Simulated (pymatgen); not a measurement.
# X-ray and neutron powder patterns of MgNi₃C

MgNi₃C in the cubic space group Pm3̄m, a = 3.809 Å. Both patterns were computed from this one structure by kinematic theory, for Cu Kα₁ radiation (1.5406 Å) and neutrons of 1.5402 Å (nuclear scattering alone). The axis Q = 4π sin θ/λ doesn’t depend on the wavelength, so lines of the same planes stand at the same place.

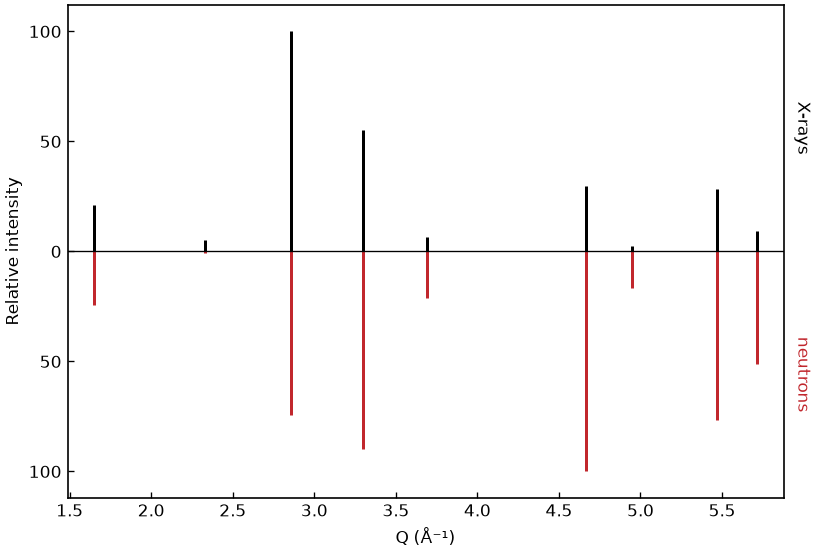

In the range that both cover, (111) (d = 2.199 Å) is the strongest line with X-rays and (220) (d = 1.347 Å) with neutrons. (220) goes from 30 % with X-rays to 100 % with neutrons. (111) goes from 100 % with X-rays to 74 % with neutrons. X-rays scatter from electrons, so Ni with 28 of them outweighs C with 6, and the atoms' scattering falls off towards high Q. Neutrons scatter from nuclei, without such a fall-off, and with scattering lengths that have nothing to do with the number of electrons: 10.3 fm for Ni, 5.4 fm for Mg and 6.6 fm for C. The X-ray pattern was computed with B factors of 0.5 to 0.8 Å², the neutron pattern with the atoms at rest. Both patterns are scaled to their strongest line in the range shown; lines under about 2 % are missing.

What the underlying runs cost (pymatgen, MgNi3C), all on 1 thread of Arm Neoverse N1, shared host:

| run | wall time |
| --- | --- |
| X-ray powder pattern | 2.2 s |
| neutron powder pattern | 2.3 s |
